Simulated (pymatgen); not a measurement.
# CrSbS₃ seen with X-rays and with neutrons

CrSbS₃, orthorhombic, space group Pnma (No. 62), with a = 8.856 Å, b = 3.642 Å and c = 12.909 Å (computed by DFT). The two patterns below are simulations from the same structure, for Mo Kα₁ radiation (0.7093 Å) and neutrons of 1.909 Å (without magnetic scattering). The axis d doesn’t depend on the wavelength, so lines of the same planes stand at the same place.

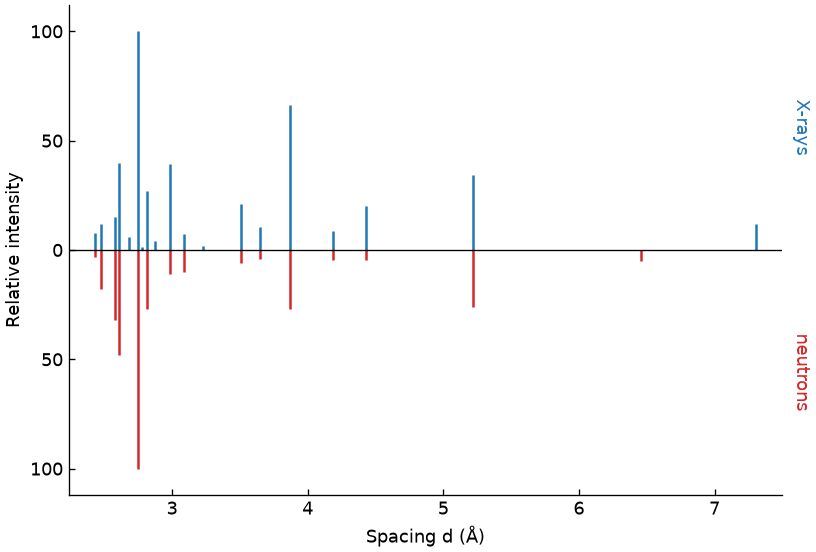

(211), at d = 2.748 Å, is the strongest line with both in the range shown. (103) goes from 66 % with X-rays to 27 % with neutrons. X-rays scatter from electrons, so Sb with 51 of them outweighs S with 16, and the atoms' scattering falls off towards small d. Neutrons scatter from nuclei, without such a fall-off, and with scattering lengths that have nothing to do with the number of electrons: 5.6 fm for Sb, 3.6 fm for Cr and 2.8 fm for S. Both patterns are scaled to their strongest line in the range shown, and some weak lines are left out. The run says nothing on whether this crystal structure is the stable one.

Run times and hardware (pymatgen, CrSbS3), all on 1 thread of Arm Neoverse V1, shared host:

| run | wall time |
| --- | --- |
| X-ray powder pattern | 1.4 s |
| neutron powder pattern | 1.5 s |
